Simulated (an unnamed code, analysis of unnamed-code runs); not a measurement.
**Migration in CdP2 (Pna2_1): Cd_i hop between interstitial places, charge +2**

Wanted: path and barrier of a jump of Cd in CdP2 (Pna2_1) at charge +2. The case: Cd_i hop between interstitial places, in a cell of 48 host atoms with 1 Cd put in.

Calculated with the unnamed code; plane-wave PAW DFT, PBEsol; nudged elastic band between two relaxed defect structures at fixed charge in a uniform background.

## (1) The starting structure

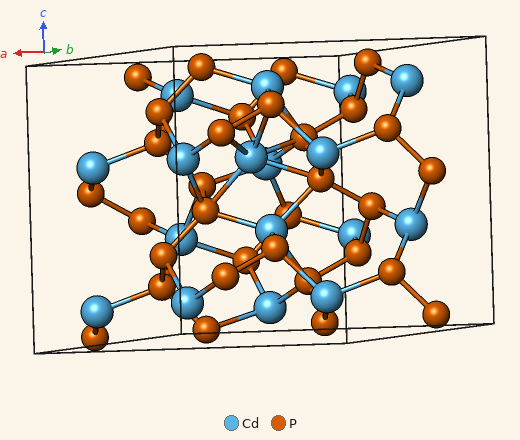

The cell as given, from a free direction (cadmium blue, phosphorus orange).

The cell holds 49 atoms: 17 Cd and 32 P. Its edges and angles: a = 11.234 Å, b = 11.234 Å, c = 10.313 Å, α = 90.0°, β = 90.0°, γ = 122.7°. It derives from CdP2 (space group Pna2_1). Nearest the centre at fractional (0.002, 0.752, 0.004): Cd31 at 1.83 Å, Cd49 at 1.95 Å, P47 at 2.15 Å, P11 at 2.45 Å, Cd2 at 2.47 Å, P16 at 2.57 Å, P18 at 2.61 Å, P42 at 3.53 Å. The cell carries charge +2.

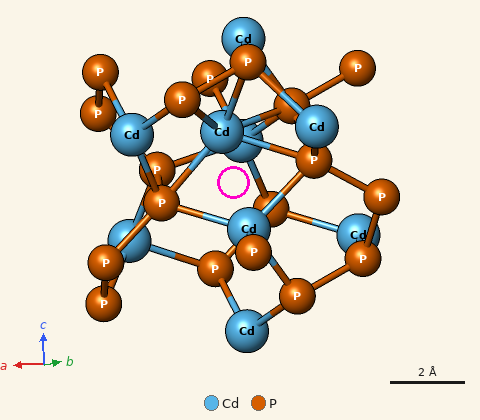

The atoms within 5 Å of the centre. A ring marks the middle of the ideal hop wherever no atom is near it.

The cell's shortest repeat is 10.3 Å.

## (2) Relaxation of the start point, charge +2

A barrier is counted from a minimum, so both ends are relaxed first. Small random displacements break the symmetry of the ideal sites, so that the defect can distort if it gains by it. The charge of +2 is set by the electron count, and a uniform background keeps the cell neutral.

The input, qp2.start/input.yaml:

```yaml
crystal:
  lattice:
    - [9.85872724, 5.38505532, 0.0]
    - [-9.85872724, 5.38505532, 0.0]
    - [0.0, 0.0, 10.31315542]
  atoms:
    - { symbol: Cd, position: [0.37345663, 0.02584599, 0.12369717] }
    - { symbol: Cd, position: [0.87345663, 0.52584599, 0.12369717] }
    - { symbol: Cd, position: [0.12654337, 0.47415401, 0.37369717] }
    - { symbol: Cd, position: [0.62654337, 0.97415401, 0.37369717] }
    - { symbol: Cd, position: [0.47415401, 0.62654337, 0.12369717] }
    - { symbol: Cd, position: [0.97415401, 0.12654337, 0.12369717] }
    - { symbol: Cd, position: [0.02584599, 0.87345663, 0.37369717] }
    - { symbol: Cd, position: [0.52584599, 0.37345663, 0.37369717] }
    - { symbol: P, position: [0.36766139, 0.86131822, 0.29867179] }
    - { symbol: P, position: [0.86766139, 0.36131822, 0.29867179] }
    - { symbol: P, position: [0.13233861, 0.63868178, 0.04867179] }
    - { symbol: P, position: [0.63233861, 0.13868178, 0.04867179] }
    - { symbol: P, position: [0.13868178, 0.13233861, 0.29867179] }
    - { symbol: P, position: [0.63868178, 0.63233861, 0.29867179] }
    - { symbol: P, position: [0.36131822, 0.36766139, 0.04867179] }
    - { symbol: P, position: [0.86131822, 0.86766139, 0.04867179] }
    - { symbol: P, position: [0.34095, 0.21968675, 0.20128154] }
    - { symbol: P, position: [0.84095, 0.71968675, 0.20128154] }
    - { symbol: P, position: [0.15905, 0.28031325, 0.45128154] }
    - { symbol: P, position: [0.65905, 0.78031325, 0.45128154] }
    - { symbol: P, position: [0.28031325, 0.65905, 0.20128154] }
    - { symbol: P, position: [0.78031325, 0.15905, 0.20128154] }
    - { symbol: P, position: [0.21968675, 0.84095, 0.45128154] }
    - { symbol: P, position: [0.71968675, 0.34095, 0.45128154] }
    - { symbol: Cd, position: [0.37345663, 0.02584599, 0.62369717] }
    - { symbol: Cd, position: [0.87345663, 0.52584599, 0.62369717] }
    - { symbol: Cd, position: [0.12654337, 0.47415401, 0.87369717] }
    - { symbol: Cd, position: [0.62654337, 0.97415401, 0.87369717] }
    - { symbol: Cd, position: [0.47415401, 0.62654337, 0.62369717] }
    - { symbol: Cd, position: [0.97415401, 0.12654337, 0.62369717] }
    - { symbol: Cd, position: [0.02584599, 0.87345663, 0.87369717] }
    - { symbol: Cd, position: [0.52584599, 0.37345663, 0.87369717] }
    - { symbol: P, position: [0.36766139, 0.86131822, 0.79867179] }
    - { symbol: P, position: [0.86766139, 0.36131822, 0.79867179] }
    - { symbol: P, position: [0.13233861, 0.63868178, 0.54867179] }
    - { symbol: P, position: [0.63233861, 0.13868178, 0.54867179] }
    - { symbol: P, position: [0.13868178, 0.13233861, 0.79867179] }
    - { symbol: P, position: [0.63868178, 0.63233861, 0.79867179] }
    - { symbol: P, position: [0.36131822, 0.36766139, 0.54867179] }
    - { symbol: P, position: [0.86131822, 0.86766139, 0.54867179] }
    - { symbol: P, position: [0.34095, 0.21968675, 0.70128154] }
    - { symbol: P, position: [0.84095, 0.71968675, 0.70128154] }
    - { symbol: P, position: [0.15905, 0.28031325, 0.95128154] }
    - { symbol: P, position: [0.65905, 0.78031325, 0.95128154] }
    - { symbol: P, position: [0.28031325, 0.65905, 0.70128154] }
    - { symbol: P, position: [0.78031325, 0.15905, 0.70128154] }
    - { symbol: P, position: [0.21968675, 0.84095, 0.95128154] }
    - { symbol: P, position: [0.71968675, 0.34095, 0.95128154] }
    - { symbol: Cd, position: [0.099057, 0.905694, 0.129399] }
total_charge: 2
basis:
  ecutwfc: 420
  xc_grid: 2
hamiltonian:
  xc: pbesol
kpoints:
  mp_grid: { grid: [1, 1, 1] }
scf:
  occupations: { method: fixed }
  max_iter: 100
output:
  forces: true
relax:
  f_tol: 0.02
  max_steps: 70
  random_displacement: { amplitude: 0.03, seed: 2418 }
```

The run is started by

```
> dft run input.yaml --threads 4 --pin off --max-ram 7536MiB --backend cpu --events-out ev --progress --plain --runs-dir out
```

Numbers of over 12 decimals in the logs are rounded to 6 here.

The program printed:

```text
[... repeated set-up lines and file paths are left out, and long positions are rounded to six places ...]
The last accepted step is kept in <dir> (removed where the run ends without a failure and the disk answers)
Engine: dft, x86_64-unknown-linux-gnu
Pseudopotentials: kind: paw
Pseudopotential: Cd, paw, valence charge 20, recommended cutoff 420 eV (normal), Cd.paw
Pseudopotential: P, paw, valence charge 5, recommended cutoff 420 eV (normal), P.paw
Functional definition: PBEsol
  exchange = pbesol_x
  correlation = pbesol_c
Crystal: 49 atoms, lattice volume = 1095.047 Å³
Basis set: ecut = 420 eV, 21327 PW (Γ), exchange–correlation on 160×160×144 points (8 copies of the dense FFT grid, shifted against one another)
Bands: 299, of which v1, the nominal top of the filled ones, is band 249 counted from 1 (248 counted from 0)
Symmetry: 1 space group operations
k-points: 1
Non-local potential: Cd, projectors of the file, l = 0: 3, l = 1: 2, l = 2: 2, l = 3: 1
Non-local potential: P, projectors of the file, l = 0: 2, l = 1: 2, l = 2: 2
PAW form: soft (Blöchl's): semilocal exchange-correlation on the pseudo side does not see the compensation charge
PAW frozen core: Cd, regenerated for the run's functional, and the local potential with it (the file was generated under x = pbe(κ = 0.804, μ = 0.219515), c = pbe(β = 0.066725))
PAW frozen core: P, regenerated for the run's functional, and the local potential with it (the file was generated under x = pbe(κ = 0.804, μ = 0.219515), c = pbe(β = 0.066725))
PAW one-centre angular grid: Cd, 590 points (default); XC on 64 Gauss nodes
PAW one-centre angular grid: P, 110 points (default); XC on 64 Gauss nodes
Initial density: superposition of atomic densities (neutral atoms scaled as one to the charged cell's electrons: chi_scale 0, normalization atom), corrected by the library's trained network
Initial wavefunctions: pseudopotential atomic-orbital guess
Functional: x = pbesol(κ = 0.804, μ = 0.123457), c = pbesol(β = 0.046)
SCF iter   1: F=—  HF=-162828.802155 eV  |F-HF|=—  |Δ(HF+E_count)|=         —  Δρ=1.53e-2  dr2=3.39e0  ethr=1.77e-3  ⟨swp⟩=6.0  Hψ=1047  notcnv=0  defer=48
preconditioner: auto → Resta (q_TF=auto, 2.393 Å⁻¹)  ε∞=5.3  [insulator: Δε(μ)=0.572 eV  Ē_g=10.286 eV  n_scr=252 (ndim 8)  ℏωp=21.3 eV  f_vac=0.072  ε∞_Penn≈5.3]
SCF iter   2: F=—  HF=-162827.769650 eV  |F-HF|=—  |Δ(HF+E_count)|=    1.03e0  Δρ=3.17e-3  dr2=2.15e-1  ethr=6.80e-4  ⟨swp⟩=3.0  Hψ=498  notcnv=0  defer=48
SCF iter   3: F=—  HF=-162827.719926 eV  |F-HF|=—  |Δ(HF+E_count)|=   4.97e-2  Δρ=1.55e-3  dr2=3.54e-2  ethr=4.32e-5  ⟨swp⟩=3.0  Hψ=386  notcnv=0  defer=48
SCF iter   4: F=—  HF=-162827.715415 eV  |F-HF|=—  |Δ(HF+E_count)|=   4.51e-3  Δρ=3.70e-4  dr2=1.78e-3  ethr=7.10e-6  ⟨swp⟩=3.0  Hψ=438  notcnv=0  defer=48
SCF iter   5: F=—  HF=-162827.716966 eV  |F-HF|=—  |Δ(HF+E_count)|=   1.55e-3  Δρ=1.39e-4  dr2=3.07e-4  ethr=3.57e-7  ⟨swp⟩=2.0  Hψ=561  notcnv=0  defer=48
SCF iter   6: F=—  HF=-162827.717038 eV  |F-HF|=—  |Δ(HF+E_count)|=   7.14e-5  Δρ=5.52e-5  dr2=4.26e-5  ethr=6.16e-8  ⟨swp⟩=2.0  Hψ=482  notcnv=0  defer=48
SCF iter   7: F=-162827.717070 eV  HF=-162827.717069 eV  |F-HF|=1.57e-6  |Δ(HF+E_count)|=   3.10e-5  Δρ=2.16e-5  dr2=6.22e-6  ethr=2.01e-9  ⟨swp⟩=5.0  Hψ=1017  notcnv=0
SCF 1 converged in 7 iterations: F = -162827.717070 eV  dr2 = 6.22e-6
  greatest PAW one-centre occupation: 1.000 electrons in one spin orbital (limit 2), on the Cd atom at site 0 (counted from 0), in its partial waves of l = 0
relax step   1: F+E_penalty+E_count = -162827.71707014 eV  Δ(F+E_penalty+E_count) = +0.000e0 eV  max|allowed force component| = 1.440e0 eV/Å  Δτ_max = 0.0000 Å  (7 SCF iters, dr2 threshold 1.00e-5 eV, accepted)
[... the SCF cycles and remarks between the steps are left out from here to the last step ...]
relax step   2: F+E_penalty+E_count = -162828.57810518 eV  Δ(F+E_penalty+E_count) = -8.610e-1 eV  max|allowed force component| = 4.222e-1 eV/Å  Δτ_max = 0.1978 Å  (5 SCF iters, dr2 threshold 1.00e-4 eV, accepted)
relax step   3: F+E_penalty+E_count = -162828.70188430 eV  Δ(F+E_penalty+E_count) = -1.238e-1 eV  max|allowed force component| = 1.534e-1 eV/Å  Δτ_max = 0.2000 Å  (6 SCF iters, dr2 threshold 1.11e-5 eV, accepted)
relax step   4: F+E_penalty+E_count = -162828.73457556 eV  Δ(F+E_penalty+E_count) = -3.269e-2 eV  max|allowed force component| = 7.803e-2 eV/Å  Δτ_max = 0.1106 Å  (6 SCF iters, dr2 threshold 2.02e-6 eV, accepted)
relax step   5: F+E_penalty+E_count = -162828.76488475 eV  Δ(F+E_penalty+E_count) = -3.031e-2 eV  max|allowed force component| = 7.683e-2 eV/Å  Δτ_max = 0.2000 Å  (7 SCF iters, dr2 threshold 8.04e-7 eV, accepted)
relax step   6: F+E_penalty+E_count = -162828.79042469 eV  Δ(F+E_penalty+E_count) = -2.554e-2 eV  max|allowed force component| = 8.281e-2 eV/Å  Δτ_max = 0.1960 Å  (6 SCF iters, dr2 threshold 1.53e-6 eV, accepted)
relax step   7: F+E_penalty+E_count = -162828.80683891 eV  Δ(F+E_penalty+E_count) = -1.641e-2 eV  max|allowed force component| = 9.665e-2 eV/Å  Δτ_max = 0.1977 Å  (5 SCF iters, dr2 threshold 6.65e-6 eV, accepted)
relax step   8: F+E_penalty+E_count = -162828.82863010 eV  Δ(F+E_penalty+E_count) = -2.179e-2 eV  max|allowed force component| = 6.815e-2 eV/Å  Δτ_max = 0.1975 Å  (5 SCF iters, dr2 threshold 9.34e-6 eV, accepted)
relax step   9: F+E_penalty+E_count = -162828.85992007 eV  Δ(F+E_penalty+E_count) = -3.129e-2 eV  max|allowed force component| = 1.007e-1 eV/Å  Δτ_max = 0.1953 Å  (6 SCF iters, dr2 threshold 2.31e-6 eV, accepted)
relax step  10: F+E_penalty+E_count = -162828.89048458 eV  Δ(F+E_penalty+E_count) = -3.056e-2 eV  max|allowed force component| = 1.243e-1 eV/Å  Δτ_max = 0.1951 Å  (5 SCF iters, dr2 threshold 5.04e-6 eV, accepted)
relax step  11: F+E_penalty+E_count = -162828.92203018 eV  Δ(F+E_penalty+E_count) = -3.155e-2 eV  max|allowed force component| = 1.684e-1 eV/Å  Δτ_max = 0.1934 Å  (5 SCF iters, dr2 threshold 1.55e-5 eV, accepted)
relax step  12: F+E_penalty+E_count = -162828.92679468 eV  Δ(F+E_penalty+E_count) = -4.765e-3 eV  max|allowed force component| = 2.473e-1 eV/Å  Δτ_max = 0.2000 Å  (5 SCF iters, dr2 threshold 2.84e-5 eV, accepted)
relax step  13: F+E_penalty+E_count = -162828.93700284 eV  Δ(F+E_penalty+E_count) = -1.021e-2 eV  max|allowed force component| = 8.153e-2 eV/Å  Δτ_max = 0.0784 Å  (4 SCF iters, dr2 threshold 6.12e-5 eV, accepted)
relax step  14: F+E_penalty+E_count = -162828.94139157 eV  Δ(F+E_penalty+E_count) = -4.389e-3 eV  max|allowed force component| = 5.722e-2 eV/Å  Δτ_max = 0.0296 Å  (6 SCF iters, dr2 threshold 7.22e-7 eV, accepted)
relax step  15: F+E_penalty+E_count = -162828.94219081 eV  Δ(F+E_penalty+E_count) = -7.992e-4 eV  max|allowed force component| = 4.385e-2 eV/Å  Δτ_max = 0.0225 Å  (6 SCF iters, accepted)
relax step  16: F+E_penalty+E_count = -162828.94278225 eV  Δ(F+E_penalty+E_count) = -5.914e-4 eV  max|allowed force component| = 1.060e-2 eV/Å  Δτ_max = 0.0096 Å  (4 SCF iters, dr2 threshold 9.47e-7 eV, accepted)
iter 1 solved again at ethr=1.07e-10 eV; its pass at ethr=3.10e-3 eV (dr2=5.31e-7 eV) is discarded
SCF iter   1: F=—  HF=-162828.942741 eV  |F-HF|=—  |Δ(HF+E_count)|=         —  Δρ=6.51e-6  dr2=5.31e-7  ethr=1.07e-10  ⟨swp⟩=1.0  Hψ=672  notcnv=0  defer=48
SCF iter   2: F=—  HF=-162828.942782 eV  |F-HF|=—  |Δ(HF+E_count)|=   4.11e-5  Δρ=3.00e-6  dr2=1.61e-7  ethr=1.07e-10  ⟨swp⟩=2.0  Hψ=498  notcnv=0  defer=48
SCF iter   3: F=-162828.942782 eV  HF=-162828.942782 eV  |F-HF|=1.96e-8  |Δ(HF+E_count)|=   5.86e-8  Δρ=1.43e-6  dr2=4.19e-8  ethr=2.01e-11  ⟨swp⟩=4.0  Hψ=789  notcnv=0
SCF 17 converged in 3 iterations: F = -162828.942782 eV  dr2 = 4.19e-8
relax step  17: F+E_penalty+E_count = -162828.94278243 eV  Δ(F+E_penalty+E_count) = -1.798e-7 eV  max|allowed force component| = 1.061e-2 eV/Å  Δτ_max = 0.0000 Å  (3 SCF iters, accepted)
SCF converged after 3 iterations
Free energy (F): -162828.942782 eV
Harris-Foulkes:  -162828.942782 eV  (|F-HF|=1.96e-8)
Internal energy: -162828.942782 eV  (E = F + TS)
E sigma→0 (E₀):  -162828.942782 eV
Fermi energy:    7.682990 eV
--- Per-component energies (eV) ---
  E_band       = -8432.930716
  E_kinetic    = 10824.314172
  E_local      = -72225.701111  (includes V_loc(G=0)·N_el)
  E_nonlocal   = 1685.736129
  E_hartree    = 33176.809835
  E_xc         = -4928.492530
  E_vxc        = -5691.569510  (∫ρ·V_xc dr)
  E_paw        = -85943.465248  (= ΣΔE_a)
  E_vpaw       = -9379.335519  (= ΣTr[D̂ρ^β])
  E_aug_tail   = 0.000302  (compensation charges beyond the density's cutoff)
  E_ewald      = -45425.432722
  E_core_change = 7.288389  (= ΣΔE_core)
  E_smearing   = -0.000000  (= −TS)
  E_closure    = 0.000000  (closes the sum)
  E_deformation_potential = 26.742483  (in the stress; not in F)
  Σ components = -162828.942782   (vs F -162828.942782, Δ=0.00e0)
--- Forces (eV/Å), atoms counted from 1 ---
  atom   1  Cd     0.00202252     0.00370291    -0.00019045
  atom   2  Cd     0.00084272    -0.00107363     0.00052108
  [... 8 atoms left out ...]
  atom  11  P      0.00145454     0.00117377    -0.00554259
  [... 4 atoms left out ...]
  atom  16  P      0.00255510     0.00521860    -0.00019893
  [... 1 atom left out ...]
  atom  18  P     -0.00003026    -0.00037806    -0.00171462
  [... 12 atoms left out ...]
  atom  31  Cd     0.00152082     0.00965272     0.01060727
  [... 10 atoms left out ...]
  atom  42  P     -0.00137570    -0.00318057    -0.00774089
  [... 4 atoms left out ...]
  atom  47  P      0.00813959     0.00550176    -0.00033929
  atom  48  P      0.00074923    -0.00047901     0.00045156
  atom  49  Cd    -0.00093976    -0.00911217    -0.00853395
  max |Σ_I F_I| component: 4.77e-5 eV/Å
--- Relaxed structure (17 steps of the walk, 17 accepted, 0 SCFs on fresh bases) ---
  F+E_penalty+E_count = -162828.94278243 eV   max|allowed force component| = 1.061e-2 eV/Å
  atoms:
    - { symbol: Cd, position: [0.396004, 0.026276, 0.141293] }
    - { symbol: Cd, position: [0.870437, 0.519842, 0.129300] }
    [... 8 atoms left out ...]
    - { symbol: P, position: [0.131716, 0.638774, 0.058969] }
    [... 4 atoms left out ...]
    - { symbol: P, position: [0.866037, 0.864523, 0.050093] }
    [... 1 atom left out ...]
    - { symbol: P, position: [0.842161, 0.716933, 0.204443] }
    [... 12 atoms left out ...]
    - { symbol: Cd, position: [-0.004275, 0.816055, 0.860561] }
    [... 10 atoms left out ...]
    - { symbol: P, position: [0.820518, 0.699716, 0.689146] }
    [... 4 atoms left out ...]
    - { symbol: P, position: [0.219618, 0.834366, 0.952349] }
    - { symbol: P, position: [0.719039, 0.342275, 0.953533] }
    - { symbol: Cd, position: [0.176751, 1.037470, 0.022816] }
```

It took 34 s on 4 threads of AMD EPYC 9R45, shared host; peak memory 1.3 GiB.

The steps of the relaxation:

```tsv
step	energy less that of the first step (eV)	largest force component (eV/Å)
1	0.0000	1.4400
2	-0.8610	0.4222
3	-0.9848	0.1534
4	-1.0175	0.0780
5	-1.0478	0.0768
6	-1.0734	0.0828
7	-1.0898	0.0967
8	-1.1116	0.0682
9	-1.1428	0.1007
10	-1.1734	0.1243
11	-1.2050	0.1684
12	-1.2097	0.2473
13	-1.2199	0.0815
14	-1.2243	0.0572
15	-1.2251	0.0439
16	-1.2257	0.0106
17	-1.2257	0.0106
```

The atoms that moved most (Å, from the sites as typed, ahead of the random displacement):

```tsv
atom	dx	dy	dz	length
Cd49	-0.534	1.128	-1.100	1.664
Cd31	0.268	-0.471	-0.136	0.559
Cd1	0.218	0.124	0.181	0.309
P42	-0.005	-0.217	-0.126	0.251
P9	0.065	-0.037	0.111	0.134
Cd26	0.075	-0.073	-0.045	0.114
Cd27	-0.110	0.007	0.021	0.113
P11	-0.008	-0.003	0.106	0.106
```

Neighbours of Cd49 at the end:

```tsv
atom	distance (Å)
P37	2.610
P17	2.635
P47	2.675
Cd31	2.767
Cd1	2.812
P16	2.951
P43	3.026
Cd6	3.156
P15	3.205
P13	3.212
```

Read from the output:

| Item | Value |
| --- | --- |
| free energy | -162828.9428 eV |
| r.m.s. move of the farther half of the atoms | 0.05803 Å |
| largest move from the ideal geometry of this structure, a common shift of the far atoms taken out | 1.690 Å |

The relaxation gained 1.226 eV and ended with a largest force component of 0.011 eV/Å.

(Continued in part 2 of 4.)

[Logs are printed without paths, hosts, clocks, repeated set-up lines and the standing remarks that a program may print on its own settings, such as how far it seeks lower states.]

[Hosts, paths, dates, database ids (printed as entryN), source tags and the programs' standing remarks are cut or masked in the printed files.]
